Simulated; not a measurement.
**Run report: GdMgIn, geometry relaxation (part 1 of 3)**

GdMgIn (P-62m, 9 atoms in the cell), computed with DFT PBEsol, scalar-relativistic, plane waves, PAW, spin-polarised.

The structure derives from a Materials Project entry. Figures and captions count atoms from 1; the log counts them from 0 in places.

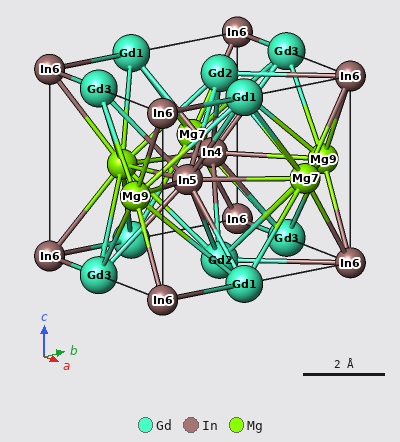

Figure 1. The starting structure (ball-and-stick view of the cell of the calculation, seen slightly off an axis; atoms are numbered from 1 in the order of the input). An atom can appear more than once, as a periodic image.

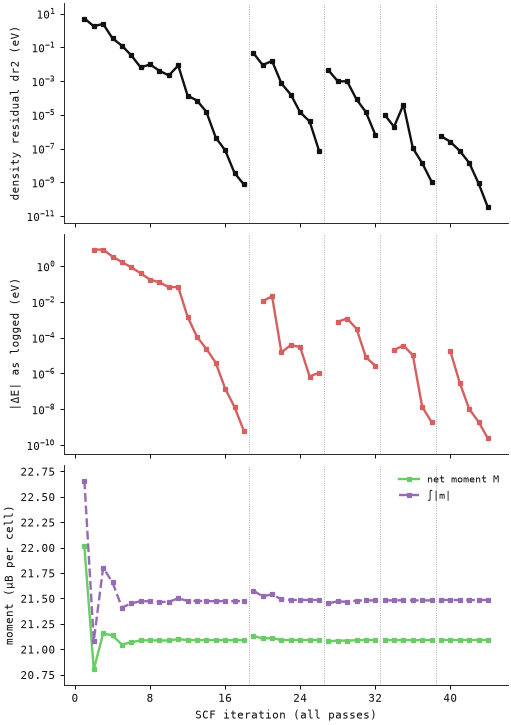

Figure 2. Convergence of the self-consistent field: density residual dr2, size of the energy change and magnetic moment against the SCF iteration. The dotted lines part the SCF passes of the relaxation: geometry steps, rejected trials and re-solves on a re-selected basis. The 5 passes take 6 to 18 iterations each, 44 in all. The net moment goes from 22.0 to 21.1 μB per cell.

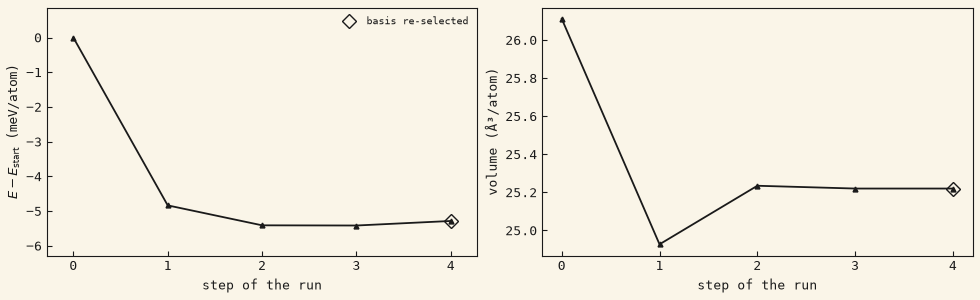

Figure 3. Progress of the relaxation, step by step (the first geometry is step 0 here and step 1 in the log).

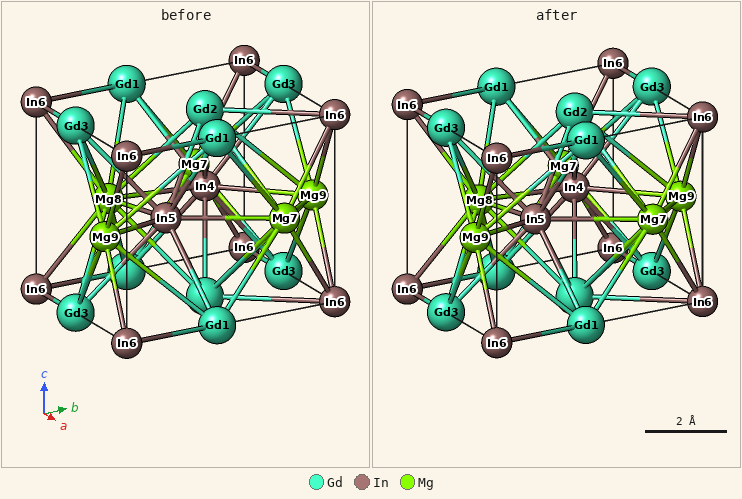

Figure 4. Before (left) and after (right) the relaxation, at one scale (ball-and-stick view of the cell of the calculation, seen slightly off an axis). Over 3 geometry steps the energy falls by 5.4 meV per atom. Largest force component: 0.034 eV/Å at the start, 0.00068 eV/Å at the end. Pressure: −1.79 GPa at the start and 0.00 GPa at the end. The largest moves relative to the cell, 0.014 Å, are those of Gd1, Gd2 and Gd3. Largest moves by element: Gd 0.014 Å, Mg 0.005 Å. In stays in place. Cell: a = b 7.584 → 7.504 Å (−1.1 %), c 4.718 → 4.655 Å (−1.4 %). Volume −3.4 %. Among the contacts that change: Gd1–Mg8 3.708 → 3.655 Å, Gd1–In6 3.296 → 3.247 Å, Gd1–In4 3.256 → 3.219 Å, In6–Mg7 2.986 → 2.952 Å. The space group stays P-62m (No. 189). A last SCF at the same geometry on a re-selected plane-wave basis shifts the energy by +0.1 meV per atom. (Atoms are counted from 1 in the order of the input.)

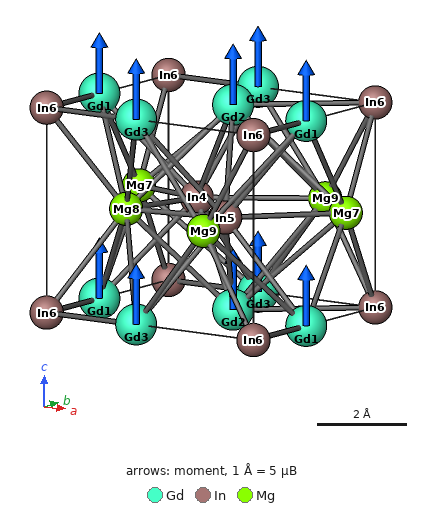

Figure 5. Magnetic moments of the sites as blue arrows (ball-and-stick view of the cell of the calculation, seen slightly off an axis; atoms are numbered from 1 in the order of the input); small moments hardly show. The run is collinear, so the axis drawn is arbitrary. Site moments: all 3 Gd atoms (6.98 μB). They are counted near the atoms and needn't add up to the moment of the cell.

The input and output of the run follow.

Input file
```yaml
crystal:
  lattice:
    - [7.58372948, 0.0, 0.0]
    - [-3.79186474, 6.56770239, 0.0]
    - [0.0, 0.0, 4.7183008]
  atoms:
    - { symbol: Gd, position: [0.0, 0.43464545, 0.0], spin: 7.69 }
    - { symbol: Gd, position: [0.56535455, 0.56535455, 0.0], spin: 7.69 }
    - { symbol: Gd, position: [0.43464545, 0.0, 0.0], spin: 7.69 }
    - { symbol: In, position: [0.3333333333, 0.6666666667, 0.5] }
    - { symbol: In, position: [0.6666666667, 0.3333333333, 0.5] }
    - { symbol: In, position: [0.0, 0.0, 0.0] }
    - { symbol: Mg, position: [0.0, 0.75867816, 0.5] }
    - { symbol: Mg, position: [0.24132184, 0.24132184, 0.5] }
    - { symbol: Mg, position: [0.75867816, 0.0, 0.5] }
basis:
  ecutwfc: 420
kpoints:
  mp_grid: { grid: [6, 6, 8] }
hamiltonian:
  xc: pbesol
scf:
  occupations: { method: gaussian, width: 0.05 }
  lower_state_search: "off"
output:
  forces: true
  stress: true
  eigenvalues: true
  populations: true
  hubbard: { sites: [{ species: Gd, l: f }] }
magnetization:
  spin_polarized: true
relax:
  adjacent_minimum: "off"
  f_tol: 0.005
  max_steps: 80
  cell: { stress_tol: 0.05 }
```

Command:
```bash
dft run input.yaml --threads 8 --pin off --max-ram 14336MiB --backend cpu --events-out ev --progress --plain --runs-dir out
```

The program's output
```
Gd: projections on atomic orbitals take those of the free atom [Kr 4d10] 4f7 5s2 5p6 5d1 6s2, of charge +0.00 (hamiltonian.pseudopotentials.projection_atoms); the dataset's partial waves leave at most 2.5e-4 of an orbital's norm unspanned inside its sphere
Engine: dft, aarch64-unknown-linux-gnu
Pseudopotentials: kind: paw
Pseudopotential: Gd, paw, valence charge 18, recommended cutoff 420 eV (normal), Gd.paw
Pseudopotential: In, paw, valence charge 13, recommended cutoff 420 eV (normal), In.paw
Pseudopotential: Mg, paw, valence charge 10, recommended cutoff 420 eV (normal), Mg.paw
Functional definition: PBEsol
  exchange = pbesol_x
  correlation = pbesol_c
Crystal: 9 atoms, lattice volume = 235.008 Å³
Basis set: ecut = 420 eV, 4587 PW (Γ), exchange–correlation on 108×108×64 points (8 copies of the dense FFT grid, shifted against one another)
Bands: 88, of which v1, the nominal top of the filled ones, is band 62 counted from 1 (61 counted from 0)
Symmetry: 12 space group operations
Space group: P-62m (ITA 189), of the structure as read, at distance tolerance 6.2e-5 Å
Magnetic group: BNS 189.221 (UNI 1451), of the structure as read, at distance tolerance 6.2e-5 Å
k-points: 35 of 288 (time reversal used)
Non-local potential: Gd, projectors of the file, l = 0: 3, l = 1: 2, l = 2: 2, l = 3: 3
Non-local potential: In, projectors of the file, l = 0: 2, l = 1: 2, l = 2: 2, l = 3: 2
Non-local potential: Mg, projectors of the file, l = 0: 3, l = 1: 2, l = 2: 1
PAW form: soft (Blöchl's): semilocal exchange-correlation on the pseudo side does not see the compensation charge
PAW frozen core: Gd, regenerated for the run's functional, and the local potential with it (the file was generated under x = pbe(κ = 0.804, μ = 0.2195149727645171), c = pbe(β = 0.06672455060314922))
PAW frozen core: In, regenerated for the run's functional, and the local potential with it (the file was generated under x = pbe(κ = 0.804, μ = 0.2195149727645171), c = pbe(β = 0.06672455060314922))
PAW frozen core: Mg, regenerated for the run's functional, and the local potential with it (the file was generated under x = pbe(κ = 0.804, μ = 0.2195149727645171), c = pbe(β = 0.06672455060314922))
PAW one-centre angular grid: Gd, 590 points (default); XC on 64 Gauss nodes
PAW one-centre angular grid: In, 590 points (default); XC on 64 Gauss nodes
PAW one-centre angular grid: Mg, 110 points (default); XC on 64 Gauss nodes
Initial density: superposition of atomic densities (chi_scale 0.1, normalization cell)
Starting moments: Σ|m| = 23.07 μB on 3 of 9 sites
Initial wavefunctions: pseudopotential atomic-orbital guess
Functional: x = pbesol(κ = 0.804, μ = 0.12345679012345678), c = pbesol(β = 0.046)
SCF iter   1: F=—  HF=-49993.127244 eV  |F-HF|=—  |Δ(HF+E_count)|=         —  Δρ=1.75e-1 (↑1.40e-1 ↓1.75e-1)  dr2=5.18e0  dr2_m=5.33e1  M=22.014 μB ∫|m|=22.660 μB  β_m=1.00  ethr=3.10e-3  ⟨swp⟩=6.2  Hψ=25317  notcnv=0  defer=21
preconditioner: auto → Kerker (q_TF=auto, 2.449 Å⁻¹)  [metal: Δε(μ)=0.008 eV  Ē_g=11.822 eV  σ=0.050 eV  W_gap=0.09  n_scr=56 (ndim 8)  ℏωp=23.4 eV  f_vac=0.000  D(μ)=5.92/eV (n_scr^D=44)]
spin=Collinear: Kerker preconditioning applied to the charge; magnetization (m = ρ↑ − ρ↓) channel mixes plain (no charge-response kernel on spin).
SCF iter   2: F=—  HF=-49984.712742 eV  |F-HF|=—  |Δ(HF+E_count)|=    8.41e0  Δρ=1.28e-2 (↑1.14e-2 ↓1.28e-2)  dr2=1.82e0  dr2_m=1.05e-1  M=20.802 μB ∫|m|=21.083 μB  β_m=0.30  ethr=3.10e-3  ⟨swp⟩=2.5  Hψ=12571  notcnv=0  defer=670
SCF iter   3: F=—  HF=-49993.312071 eV  |F-HF|=—  |Δ(HF+E_count)|=    8.60e0  Δρ=2.39e-2 (↑8.20e-3 ↓2.39e-2)  dr2=2.47e0  dr2_m=2.62e-1  M=21.156 μB ∫|m|=21.803 μB  β_m=0.30  ethr=1.48e-3  ⟨swp⟩=2.8  Hψ=11502  notcnv=0  defer=700
SCF iter   4: F=—  HF=-49996.740776 eV  |F-HF|=—  |Δ(HF+E_count)|=    3.43e0  Δρ=1.05e-2 (↑6.09e-3 ↓1.05e-2)  dr2=3.43e-1  dr2_m=1.08e-1  M=21.136 μB ∫|m|=21.658 μB  β_m=0.30  ethr=1.48e-3  ⟨swp⟩=2.8  Hψ=10346  notcnv=0  defer=697
SCF iter   5: F=—  HF=-49998.455363 eV  |F-HF|=—  |Δ(HF+E_count)|=    1.71e0  Δρ=5.65e-3 (↑5.65e-3 ↓3.43e-3)  dr2=1.27e-1  dr2_m=1.26e-2  M=21.046 μB ∫|m|=21.411 μB  β_m=0.30  ethr=2.79e-4  ⟨swp⟩=3.0  Hψ=10662  notcnv=0  defer=690
SCF iter   6: F=—  HF=-49999.324699 eV  |F-HF|=—  |Δ(HF+E_count)|=   8.69e-1  Δρ=4.59e-3 (↑4.59e-3 ↓1.77e-3)  dr2=3.38e-2  dr2_m=1.60e-2  M=21.070 μB ∫|m|=21.451 μB  β_m=1.00  ethr=1.03e-4  ⟨swp⟩=2.5  Hψ=10710  notcnv=0  defer=690
SCF iter   7: F=—  HF=-49999.727172 eV  |F-HF|=—  |Δ(HF+E_count)|=   4.02e-1  Δρ=3.30e-3 (↑1.88e-3 ↓3.30e-3)  dr2=6.48e-3  dr2_m=1.42e-2  M=21.088 μB ∫|m|=21.474 μB  β_m=1.00  ethr=2.75e-5  ⟨swp⟩=2.5  Hψ=10763  notcnv=0  defer=690
SCF iter   8: F=—  HF=-49999.901966 eV  |F-HF|=—  |Δ(HF+E_count)|=   1.75e-1  Δρ=1.35e-3 (↑7.26e-4 ↓1.35e-3)  dr2=9.84e-3  dr2_m=2.25e-4  M=21.088 μB ∫|m|=21.472 μB  β_m=1.00  ethr=5.27e-6  ⟨swp⟩=2.0  Hψ=9845  notcnv=0  defer=690
SCF iter   9: F=—  HF=-50000.027732 eV  |F-HF|=—  |Δ(HF+E_count)|=   1.26e-1  Δρ=6.59e-4 (↑6.59e-4 ↓6.58e-4)  dr2=4.08e-3  dr2_m=6.82e-6  M=21.087 μB ∫|m|=21.466 μB  β_m=0.30  ethr=5.27e-6  ⟨swp⟩=2.0  Hψ=9075  notcnv=0  defer=690
Mixer restart at iter 9: flushing history
spin-set hold released at iteration 9 (site moments contracting): the magnetisation degrees of freedom join the quasi-Newton model from the next iteration; the mixer history was flushed
SCF iter  10: F=—  HF=-50000.094780 eV  |F-HF|=—  |Δ(HF+E_count)|=   6.70e-2  Δρ=4.76e-4 (↑4.66e-4 ↓4.76e-4)  dr2=2.19e-3  dr2_m=1.55e-5  M=21.087 μB ∫|m|=21.466 μB  β_m=0.65  ethr=3.32e-6  ⟨swp⟩=2.0  Hψ=10264  notcnv=0  defer=690
SCF iter  11: F=—  HF=-50000.163662 eV  |F-HF|=—  |Δ(HF+E_count)|=   6.89e-2  Δρ=1.39e-3 (↑4.51e-4 ↓1.39e-3)  dr2=8.49e-3  dr2_m=5.03e-4  M=21.100 μB ∫|m|=21.502 μB  β_m=0.53  ethr=1.78e-6  ⟨swp⟩=2.1  Hψ=10178  notcnv=0  defer=690
SCF iter  12: F=—  HF=-50000.162187 eV  |F-HF|=—  |Δ(HF+E_count)|=   1.48e-3  Δρ=1.37e-4 (↑9.37e-5 ↓1.37e-4)  dr2=1.38e-4  dr2_m=9.98e-6  M=21.091 μB ∫|m|=21.476 μB  β_m=0.68  ethr=1.78e-6  ⟨swp⟩=2.0  Hψ=10195  notcnv=0  defer=690
SCF iter  13: F=—  HF=-50000.162075 eV  |F-HF|=—  |Δ(HF+E_count)|=   1.12e-4  Δρ=8.43e-5 (↑8.43e-5 ↓6.38e-5)  dr2=7.11e-5  dr2_m=2.60e-6  M=21.091 μB ∫|m|=21.477 μB  β_m=0.74  ethr=1.12e-7  ⟨swp⟩=2.0  Hψ=7652  notcnv=0  defer=690
SCF iter  14: F=—  HF=-50000.162099 eV  |F-HF|=—  |Δ(HF+E_count)|=   2.38e-5  Δρ=1.00e-4 (↑1.95e-5 ↓1.00e-4)  dr2=1.50e-5  dr2_m=6.54e-6  M=21.090 μB ∫|m|=21.473 μB  β_m=0.87  ethr=5.78e-8  ⟨swp⟩=2.0  Hψ=9209  notcnv=0  defer=690
SCF iter  15: F=—  HF=-50000.162103 eV  |F-HF|=—  |Δ(HF+E_count)|=   3.98e-6  Δρ=9.77e-6 (↑4.42e-6 ↓9.77e-6)  dr2=4.48e-7  dr2_m=2.76e-8  M=21.090 μB ∫|m|=21.474 μB  β_m=0.90  ethr=1.22e-8  ⟨swp⟩=2.0  Hψ=9097  notcnv=0  defer=690
iter 16 did not close the SCF: its close was put off until two iterations running show no level that it waits for move by more than its bar (scf_convergence_deferred on its scf_iter line)
SCF iter  16: F=-50000.162103 eV  HF=-50000.162103 eV  |F-HF|=4.96e-8  |Δ(HF+E_count)|=   1.44e-7  Δρ=3.39e-6 (↑1.53e-6 ↓3.39e-6)  dr2=7.96e-8  dr2_m=3.32e-9  M=21.090 μB ∫|m|=21.474 μB  β_m=0.95  ethr=8.13e-11  ⟨swp⟩=11.1  Hψ=31218  notcnv=0
iter 17 did not close the SCF: its close was put off until two iterations running show no level that it waits for move by more than its bar (scf_convergence_deferred on its scf_iter line)
SCF iter  17: F=-50000.162103 eV  HF=-50000.162103 eV  |F-HF|=2.95e-9  |Δ(HF+E_count)|=   1.33e-8  Δρ=6.81e-7 (↑3.29e-7 ↓6.81e-7)  dr2=3.58e-9  dr2_m=1.62e-10  M=21.090 μB ∫|m|=21.474 μB  β_m=0.93  ethr=6.47e-11  ⟨swp⟩=2.2  Hψ=15986  notcnv=0
SCF iter  18: F=-50000.162103 eV  HF=-50000.162103 eV  |F-HF|=7.35e-10  |Δ(HF+E_count)|=  6.04e-10  Δρ=3.93e-7 (↑1.14e-7 ↓3.93e-7)  dr2=7.48e-10  dr2_m=5.34e-11  M=21.090 μB ∫|m|=21.474 μB  ethr=2.91e-12  ⟨swp⟩=1.5  Hψ=14614  notcnv=0
SCF 1 converged in 18 iterations: F = -50000.162103 eV  dr2 = 7.48e-10
  greatest PAW one-centre occupation: 1.000 electrons in one spin orbital (limit 2), on the Mg atom at site 8 (counted from 0), in its partial waves of l = 0
relax step   1: F+E_penalty+E_count = -50000.16210259 eV  Δ(F+E_penalty+E_count) = +0.000e0 eV  max|allowed force component| = 3.361e-2 eV/Å  Δτ_max = 0.0000 Å  P = -1.791 GPa  Ω = 235.008 Å³  (18 SCF iters, dr2 threshold 1.00e-7 eV, accepted)
```

The PBEsol cell relaxation behind this (9 atoms in its input) needed 2.2 min (wall time) on 8 threads of Arm Neoverse V1, with a peak memory of 1.8 GiB. The host was shared with other jobs. The program was a development build.
